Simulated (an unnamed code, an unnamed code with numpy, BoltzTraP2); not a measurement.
**What limits the mobility in BaO**

Wanted: Fröhlich constants, polaron energies and a first estimate of mobilities in BaO. The cell was relaxed beforehand at this level; its volume lies 8.5 % under that of the starting entry.

Method: DFT LDA, scalar-relativistic, plane waves, PAW, in the unnamed code.

## 1. Set-up

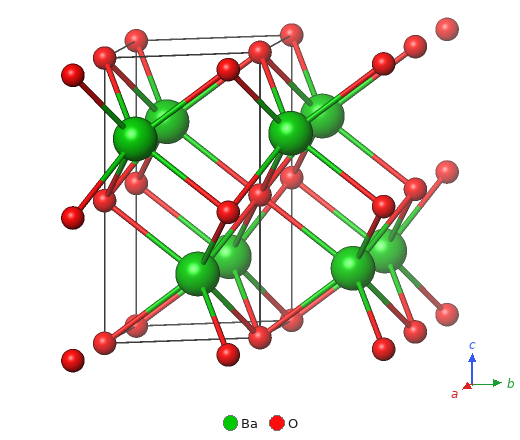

Start, viewed slightly off an axis; barium green, oxygen red. 2×2×1 cells are drawn. Bonds to atoms that aren't drawn are left out. Some periodic images of atoms are drawn too.

## 2. Tight relaxation

The runs that follow take small differences, which need a base closer to rest than an ordinary relaxation gives.

File input.yaml:

```yaml
crystal:
  lattice:
    - [3.703490949, 2.799e-07, 0.0]
    - [-1.8517457169, 3.2073171045, 0.0]
    - [0.0, 0.0, 6.4721993917]
  atoms:
    - { symbol: Ba, position: [0.3333333333, 0.6666666667, 0.25] }
    - { symbol: Ba, position: [0.6666666667, 0.3333333333, 0.75] }
    - { symbol: O, position: [0.0, 0.0, 0.5] }
    - { symbol: O, position: [0.0, 0.0, 0.0] }
kpoints:
  mp_grid: { grid: [9, 9, 4] }
hamiltonian:
  xc: lda
scf:
  occupations: { method: fixed }
output:
  forces: true
  stress: true
  eigenvalues: true
  write_density: true
  write_potential: true
  elf: true
  volumetric_format: npy
relax:
  adjacent_minimum: "off"
  f_tol: 0.001
  max_steps: 60
  cell: { stress_tol: 0.01 }
```

On the command line:

```console
dft run input.yaml --threads 2 --pin off --max-ram 5120MiB --backend cpu --events-out ev --progress --plain --runs-dir out
```

Numbers of over 12 decimals in the logs are rounded to 6 here.

The program printed:

```text
Engine: dft, aarch64-unknown-linux-gnu
Pseudopotentials: kind: paw
Pseudopotential: Ba, paw, valence charge 10, recommended cutoff 420 eV (normal), Ba.paw
Pseudopotential: O, paw, valence charge 6, recommended cutoff 420 eV (normal), O.paw
Functional definition: SPW92
  exchange = slater_x
  correlation = pw_c
Crystal: 4 atoms, lattice volume = 76.879 Å³
Basis set: ecut = 420 eV, 1521 PW (Γ)
[...]
F+E_penalty+E_count = -12675.23962474 eV   max|allowed force component| = 2.963e-18 eV/Å   (the final SCF, on the basis selected at the relaxed cell)
  cell:  # Å, volume = 76.8656 Å³
    - [3.703211, 2.7987855681840227e-7, 0.0]
    - [-1.851606, 3.207075, 0.0]
    - [0.0, 0.0, 6.472092]
  atoms:
    - { symbol: Ba, position: [0.333333, 0.666667, 0.250000] }
    - { symbol: Ba, position: [0.666667, 0.333333, 0.750000] }
    - { symbol: O, position: [0, 0, 0.500000] }
    - { symbol: O, position: [0, 0, 0] }
[key lines of the parts left out:]
SCF converged after 6 iterations
Free energy (F): -12675.239625 eV
Fermi energy:    9.479613 eV
P = ⅓ Tr σ = -0.0009 GPa (-0.009 kbar)
```

Wall time 6.3 s (2 threads of Arm Neoverse V2, shared host); peak memory 0.35 GiB.

Little changed from the start: no atom moved by 0.005 Å and no cell edge by 0.1 %.

Numbers from this step:

| Item | Value |
| --- | --- |
| free energy | -12675.2396 eV |
| pressure | -9.43e-4 GPa |
| energy per atom | -3168.8099 eV |
| volume per atom | 19.22 Å³ |
| VBM k | 0.3333, 0.3333, -0.5 |
| CBM k | 0, 0.4444, 0 |
| gap on the ground-state mesh | 2.413 eV |
| direct gap on the ground-state mesh | 2.454 eV |

## 3. Effective masses

Central differences along 13 directions give the curvature at each extremum. Two step lengths are used, which the caption names.

File input.yaml:

```yaml
crystal:
  lattice:
    - [3.7032111223, 2.799e-07, 0.0]
    - [-1.8516058035, 3.2070747675, 0.0]
    - [0.0, 0.0, 6.4720917579]
  atoms:
    - { symbol: Ba, position: [0.3333333333, 0.6666666667, 0.25] }
    - { symbol: Ba, position: [0.6666666667, 0.3333333333, 0.75] }
    - { symbol: O, position: [0.0, 0.0, 0.5] }
    - { symbol: O, position: [0.0, 0.0, 0.0] }
kpoints:
  mp_grid: { grid: [9, 9, 4] }
hamiltonian:
  xc: lda
scf:
  occupations: { method: gaussian, width: 0.01 }
  n_extra_bands: 10
output:
  eigenvalues: true
  eigenstates:
    kpoints:
      - [0.0, -0.5, 0.0]
      - [0.004715075, -0.502357538, 0.0]
      - [0.0, -0.495916626, 0.0]
      - [0.0, -0.5, 0.008240523]
      - [0.003334062, -0.498779649, 0.0]
      - [0.003334061, -0.504554413, 0.0]
      - [0.003334061, -0.501667031, 0.00582693]
      - [0.003334061, -0.501667031, -0.00582693]
      [... 151 more points cut here ...]
checkpoint:
  read: start.run
  write: ck
  compress: false
  write_wavefunctions: false
  write_every: 100000
```

The program printed:

```text
[...]
Crystal: 4 atoms, lattice volume = 76.866 Å³
Basis set: ecut = 420 eV, 1521 PW (Γ)
Bands: 26, of which v1, the nominal top of the filled ones, is band 16 counted from 1 (15 counted from 0)
Symmetry: 24 space group operations
[...]
k-points: 36 of 324
[...]
--- Band table (eV; the first three rows and the last of 36) ---
  k-point 0: bands = [... 12 lower, 8.3474, 8.3813, 8.3813, 9.4056, 12.8570, 13.2437, 13.6133, 14.8208, ... 6 higher]
  k-point 1: bands = [... 12 lower, 8.3346, 8.3586, 8.3586, 8.9415, 13.2951, 13.3559, 13.9507, 15.0893, ... 6 higher]
  k-point 2: bands = [... 12 lower, 8.3289, 8.3289, 8.3289, 8.3289, 13.5423, 13.5423, 15.3282, 15.3282, ... 6 higher]
  k-point 35: bands = [... 12 lower, 8.5320, 8.5320, 9.4796, 9.4796, 14.2822, 14.2822, 14.9336, 14.9336, ... 6 higher]
[key lines of the parts left out:]
SCF converged after 7 iterations
Free energy (F): -12675.239625 eV
Fermi energy:    10.686224 eV
```

Wall time 9 s (2 threads); peak memory 0.39 GiB; 18 s of CPU time.

This step gave:

```
gap                             : 2.365 eV
least direct gap at the extrema : 2.386 eV
```

Principal masses from central differences at 0.008 and 0.03 1/Å; none where several bands meet, where no mass tensor could be fitted or where the gap at the point is too small for a parabola. Band extrema:

```csv
band,point,k1,k2,k3,valleys in the zone,degeneracy,E - E_VBM (eV),direct gap there (eV),m1 (m_e),m2 (m_e),m3 (m_e),DOS mass of one valley (m_e),conductivity mass (m_e),non-parabolicity (1/eV)
conduction,M,0,-0.5,0,3,1,2.365,2.386,0.414,0.43,0.905,0.544,0.513,-
valence,H,0.3333,0.3333,-0.5,2,2,0,4.803,-,-,-,-,-,-
valence,M,0,-0.5,0,3,1,-0.0207,2.386,0.572,0.833,2.06,0.993,0.873,-
```

The refined gap is 2.365 eV, 48 meV under the value on the ground-state mesh, which misses an extremum. Spin–orbit coupling is left out, and with these heavy atoms it can move the edges and change the masses.

## 4. Deformation potentials

Levels of different cells share no zero. Differences between bands need none; single edges are taken against the potential at the nuclei.

This step: DFT LDA, scalar-relativistic, plane waves, PAW (unnamed code with numpy post-processing).

Numbers from this step:

```
modulus for uniform scaling (Voigt)     : 84.6 GPa
conduction volume potential             : 1.896 eV, from the electrostatic potential at the nuclei
valence volume potential                : 0.639 eV, from the electrostatic potential at the nuclei
longitudinal constants                  : 123.7, 123.7, 182 GPa, along x, y and z of the run's Cartesian frame, ions relaxed
effective acoustic potentials           : 1.82, 0.61 eV, electrons and holes, as the scattering model takes them: the volume part, with a shear part where a uniaxial potential or b and d were obtained; below cubic symmetry the r.m.s. over the strain directions that were run, each counted once
bulk modulus                            : 84.1 GPa
volume deformation potential of the gap : 1.258 eV, dE_gap/dlnV
pressure coefficient of the gap         : -15.2 meV/GPa
```

Central differences at +-0.005; hydro per unit volume strain; mean over a degenerate set; potential at the nuclei: smooth potential under a Gaussian of 0.2 Å, mean over atoms; neither reference gives absolute potentials. Deformation, by row:

```csv
strain,band,point,kx (Å⁻¹),ky (Å⁻¹),kz (Å⁻¹),"dE/d(strain), from the electrostatic potential at the nuclei (eV)",the same from the deepest semicore band (eV),lowest branch less the mean (eV),highest branch less the mean (eV)
hydro,conduction,M,-0.848,0.49,0,1.896,-,-,-
hydro,valence,H,-1.131,0,-0.485,0.639,-,0,0
xx,conduction,M,-0.848,0.49,0,1.924,-,-,-
xx,conduction,M,0,-0.98,0,2.762,-,-,-
xx,valence,H,-1.131,0,-0.485,0.831,-,0,0
zz,conduction,M,-0.848,0.49,0,1.279,-,-,-
zz,valence,H,-1.131,0,-0.485,0.249,-,0,0
```

One per cent more volume, by uniform scaling, moves the gap of 2.37 eV by +13 meV.

## 5. Linear response at Γ

The response to fields and displacements at Γ gives ε∞, the Born charges and the optical modes.

This step: DFT LDA, scalar-relativistic, plane waves, PAW (unnamed code).

input.yaml, the sections that differ from step 3:

```yaml
scf:
  occupations: { method: fixed }
output:
  eigenvalues: true
phonons:
  method: dfpt
  dielectric: true
  rigid_motions: translations
# crystal, kpoints, hamiltonian: as in step 3
# checkpoint: removed
```

The program printed:

```text
[...]
Crystal: 4 atoms, lattice volume = 76.866 Å³
Basis set: ecut = 420 eV, 1521 PW (Γ), exchange–correlation on 50×50×96 points (8 copies of the dense FFT grid, shifted against one another)
Bands: 20, of which v1, the nominal top of the filled ones, is band 16 counted from 1 (15 counted from 0)
Symmetry: 24 space group operations
k-points: 95 of 324 (irreducible under 2 space group operations, time reversal used)
[...]
optical modes at Γ + LO–TO along q̂ = [1.0000, 0.0000, 0.0000]:
      ω (cm⁻¹)  modes    IR ((D/Å)²/amu)
[...]
optical modes at Γ + LO–TO along q̂ = [0.0000, 1.0000, 0.0000]:
      ω (cm⁻¹)  modes    IR ((D/Å)²/amu)
[...]
optical modes at Γ + LO–TO along q̂ = [0.0000, 0.0000, 1.0000]:
      ω (cm⁻¹)  modes    IR ((D/Å)²/amu)
[...]
175.42      1             0.0000
        223.50      2            39.3937
        430.21      1            28.6323
        440.28      1             0.0000
[key lines of the parts left out:]
SCF converged after 8 iterations
Free energy (F): -12675.239625 eV
Fermi energy:    9.479613 eV
```

Run time: 83 s. Hardware: 2 threads; peak memory 0.95 GiB.

Numbers from this step:

```
CBM k       : 0.4444, 0, 0
point group : 6/mmm
```

ε∞:

```
4.64 0.00 0.00
0.00 4.64 0.00
0.00 0.00 4.89
```

ε₀ (ions relaxed, fixed cell):

```
15.58  0.00  0.00
 0.00 15.58  0.00
 0.00  0.00 40.13
```

Born charge (rows field, columns displacement) (e), principal values of the symmetric part by kind of site:

```csv
atom,atoms with these values,low,middle,high,mean
Ba1,2,2.47,2.47,2.98,2.64
O3,2,-2.98,-2.47,-2.47,-2.64
```

In full for Ba1:

```
2.47 0.00 0.00
0.00 2.47 0.00
0.00 0.00 2.98
```

Transverse modes. Infrared lines, with heights relative to the strongest:

```csv
position (cm⁻¹),label,"IR intensity ((D/A)^2/amu), degenerate modes summed, relative"
86,E2g,0.0
150,A2u,73
174,E2u,0.0
175,B1g,0.0
224,E1u,100
440,B2u,0.0
```

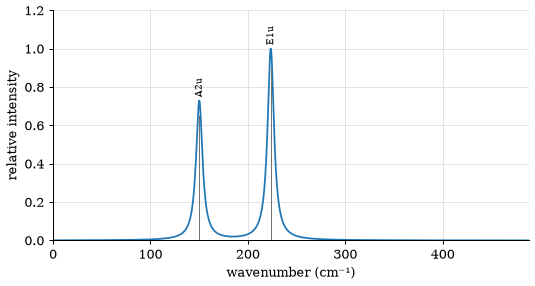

The infrared spectrum, broadened with Lorentzians of width 8 cm⁻¹; bars mark the lines.

No LO-TO term; unit eigenvectors of the mass-weighted matrix. The modes at Γ (shares of kinetic energy by element, %):

```csv
mode,frequency (cm⁻¹),symmetry,Ba %,O %
1,0.0,-,90,10
2,0.0,-,90,10
3,0.0,-,90,10
4,86.3,E2g,100,0
5,86.3,E2g,100,0
6,150.1,A2u,10,90
7,173.6,E2u,0,100
8,173.6,E2u,0,100
9,175.4,B1g,100,0
10,223.5,E1u,10,90
11,223.5,E1u,10,90
12,440.3,B2u,0,100
```

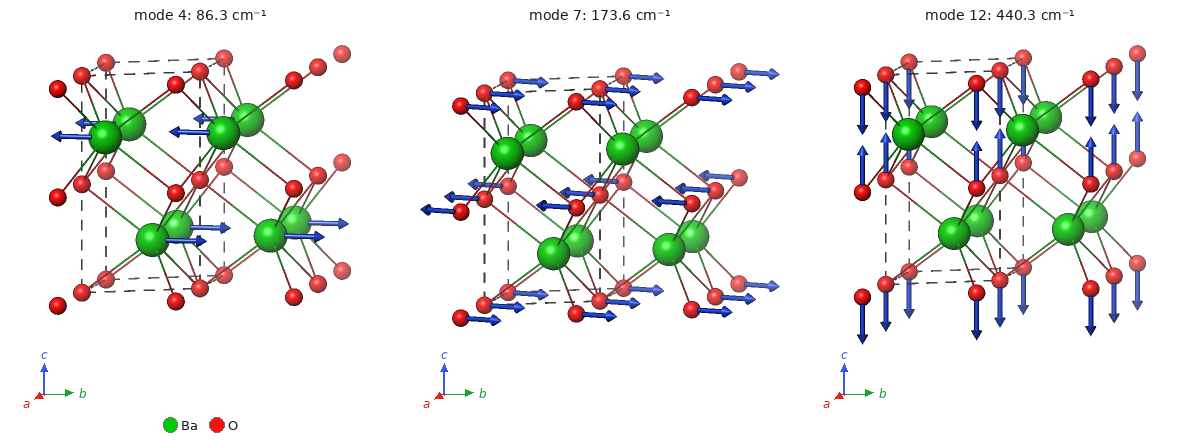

Displacement patterns of modes 4, 7 and 12 at Γ; arrows are exaggerated. Bonds to atoms that aren't drawn are left out. 2×2×1 cells are drawn. Some periodic images of atoms are drawn too.

The ions raise the dielectric constant from 4.72 to 23.8, as means over the axes. At Γ itself the modes leave out the LO-TO term; with it the longitudinal polar modes lie above their transverse partners.

## 6. Models fed with these numbers

The masses and dielectric data now enter closed formulas: Feynman's polaron for polar coupling, and, with the potentials and the stiffness, relaxation times for acoustic, polar and impurity scattering.

This step: DFT LDA, scalar-relativistic, plane waves, PAW (unnamed code with numpy post-processing).

This step gave:

| Item | Value |
| --- | --- |
| electron hydrogenic level | 12.4 meV, effective-mass donor or acceptor, conductivity mass and static constant |
| electron bohr radius | 24.5 Å |
| hole hydrogenic level | 27.8 meV, effective-mass donor or acceptor, conductivity mass and static constant |
| hole bohr radius | 10.9 Å |
| Wannier exciton binding | 217, 8.56 meV, with eps_inf and with eps_static |

Parabolic valleys; elastic rates added, polar scattering with in-scattering (Rode's ladder). Electrons at 300 K, model:

```csv
n = N_ionised (cm^-3),mobility (cm²/Vs),|S| (uV/K),conductivity (S/cm),power factor (uW/cm K²)
1.00e15,64.4,1053,0.0103,0.0114
1.00e16,64.3,854,0.103,0.0752
1.00e17,63.5,657,1.02,0.439
1.00e18,59.9,461,9.59,2.04
1.00e19,50.2,270,80.4,5.88
1.00e20,37.8,115,606,8.05
```

Isotropic Froehlich model, one effective LO mode; binding, v, w, mass and radius near 0 K, while the mobility takes v and w at 300 K. Polarons, by row:

```csv
carrier,Froehlich alpha,alpha hw (meV),Feynman binding energy (meV),v,w,model mass v²/w² (band masses),radius (Å),Hellwarth mobility at 300 K (cm²/Vs)
electron,2.03,105,108,3.2,2.66,1.45,20.3,25.3
hole,3.53,182,193,3.51,2.4,2.13,8.52,4.32
```

300 K, model. Table of mobility, electron, mobility by carriers:

```csv
carriers (cm^-3),"mobility, electron, mobility (cm²/Vs)"
1.0e15,64.4
1.0e16,64.3
1.0e17,63.5
1.0e18,59.9
1.0e19,50.2
1.0e20,37.8
```

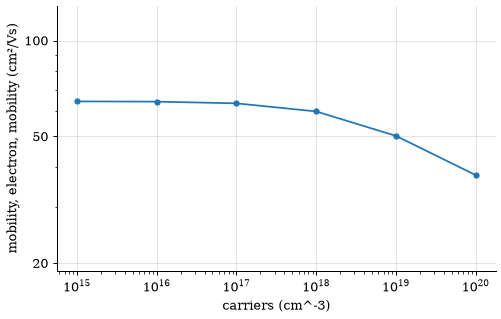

Mobility, electron, mobility, plotted against carriers.

Models at n = N_ionised = 1e16 cm^-3; no intervalley or optical deformation scattering. The electron mobility by temperature; values in cm²/Vs:

```csv
temperature (K),Hellwarth polaron,acoustic,polar optical,impurity,total
100,620,66700,5060,40900,3840
150,117,36300,644,66700,615
200,53.4,23600,213,95200,209
300,25.3,12800,64.8,1.6e5,64.3
400,17.7,8340,35.3,2.3e5,35.1
500,14.3,5960,24.8,3.0e5,24.7
700,11.2,3600,17,4.7e5,16.9
```

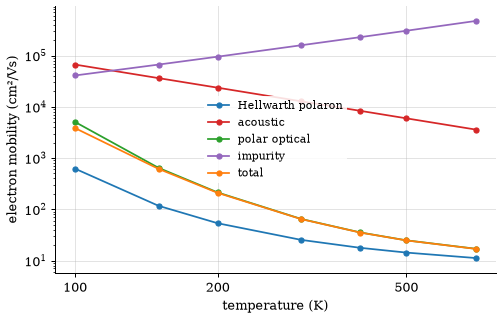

Electron mobility, plotted against temperature.

Models at n = N_ionised = 1e16 cm^-3; no intervalley or optical deformation scattering. Table of hole mobility, Hellwarth polaron by temperature:

```csv
temperature (K),"hole mobility, Hellwarth polaron (cm²/Vs)"
100,106
150,20
200,9.05
300,4.32
400,3.09
500,2.57
700,2.1
```

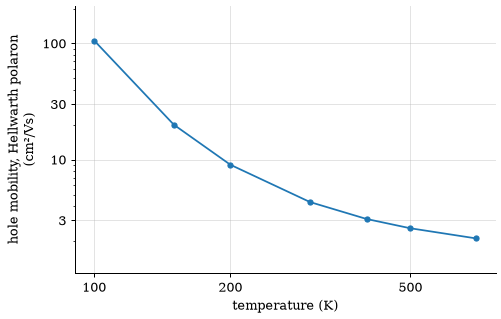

Hole mobility, Hellwarth polaron, plotted against temperature.

Formulas: α = (e²/4πε₀ħ)(1/ε∞ − 1/ε₀)√(m/2ħω) with the density-of-states mass of one valley; Feynman's variational v and w at temperature (Ōsaka), with Hellwarth's mobility on the conductivity mass; acoustic rate ∝ D² kT g(E)/C; Brooks–Herring impurities; elastic rates added at each energy, and the polar term solved with its in-scattering on Rode's ladder of energies E ± ħω; hydrogenic level 13.6 eV · m/ε₀² on the conductivity mass. The relaxation-time rows were computed again from the same inputs, since a first pass had left out the in-scattering and read low.

The models took:

| Item | Value |
| --- | --- |
| masses from | DFT LDA, scalar-relativistic, plane waves, PAW  |
| coupling from | DFT LDA, scalar-relativistic, plane waves, PAW  |
| ε∞ | 4.72  |
| ε static | 23.76  |
| LO energy | 51.64 meV, effective (Hellwarth-Biaggio B) |
| longitudinal modulus | 143.2 GPa |
| potential reference | electrostatic potential at the nuclei  |
| electron DOS mass | 0.544 m_e, one valley and band |
| electron conductivity mass | 0.513 m_e |
| electron valleys or bands | 3  |
| electron deformation potential | 1.82 eV (0.5 at least) |
| hole DOS mass | 1.64 m_e, one valley and band |
| hole conductivity mass | 1.16 m_e |
| hole valleys or bands | 4  |

## 7. What came out

- electron polaron: α = 2.03, binding 108 meV, Hellwarth mobility (polar modes) 25.3 cm²/Vs at 300 K
- hole polaron: α = 3.53, binding 193 meV, Hellwarth mobility (polar modes) 4.32 cm²/Vs at 300 K
- electron mobility, model, 300 K, 1e17 cm⁻³: 63.5 cm²/Vs
- electron hydrogenic level: 12.4 meV, effective-mass donor or acceptor, conductivity mass and static constant
- electron bohr radius: 24.5 Å
- hole hydrogenic level: 27.8 meV, effective-mass donor or acceptor, conductivity mass and static constant
- hole bohr radius: 10.9 Å
- Wannier exciton binding: 217, 8.56 meV, with eps_inf and with eps_static

The relaxation-time mobilities include in-scattering, computed again from the inputs after a first pass without it. Both carriers couple with intermediate strength, and form large polarons of raised mass. No relaxation-time mobility is given for the hole: its polar coupling is too strong for a scattering picture. The continuum model cannot tell whether a carrier traps itself on a few atoms, as holes do in many halides and oxides. Two models stand side by side: the polaron model dresses the carrier and counts polar modes alone, while the relaxation-time model keeps the bare mass and adds acoustic and impurity scattering, so their mobilities need not agree. Hellwarth's formula also reads low where kT is well under the phonon energy, by about 3kT/2ħω. For electrons at 300 K and 1e16 cm⁻³ the polar optical scattering limits the model's mobility. These are closed-form models on parabolic, isotropic bands, good for trends. They leave out intervalley, optical deformation and piezoelectric scattering, so where polar coupling is weak the mobilities can be several times too high, for holes up to ten times. Semilocal functionals usually give gaps that are too small, and light masses that are too light along with them. Spin–orbit coupling is left out, which can shift and split bands of the heavier elements.

[Launcher and loader lines and one remark on files are left out of these logs.]

[Logs are printed without paths, hosts, clocks, repeated set-up lines and the standing remarks that a program may print on its own settings, such as how far it seeks lower states.]

[Hosts, paths, dates, database ids (printed as entryN), source tags and the programs' standing remarks are cut or masked in the printed files.]
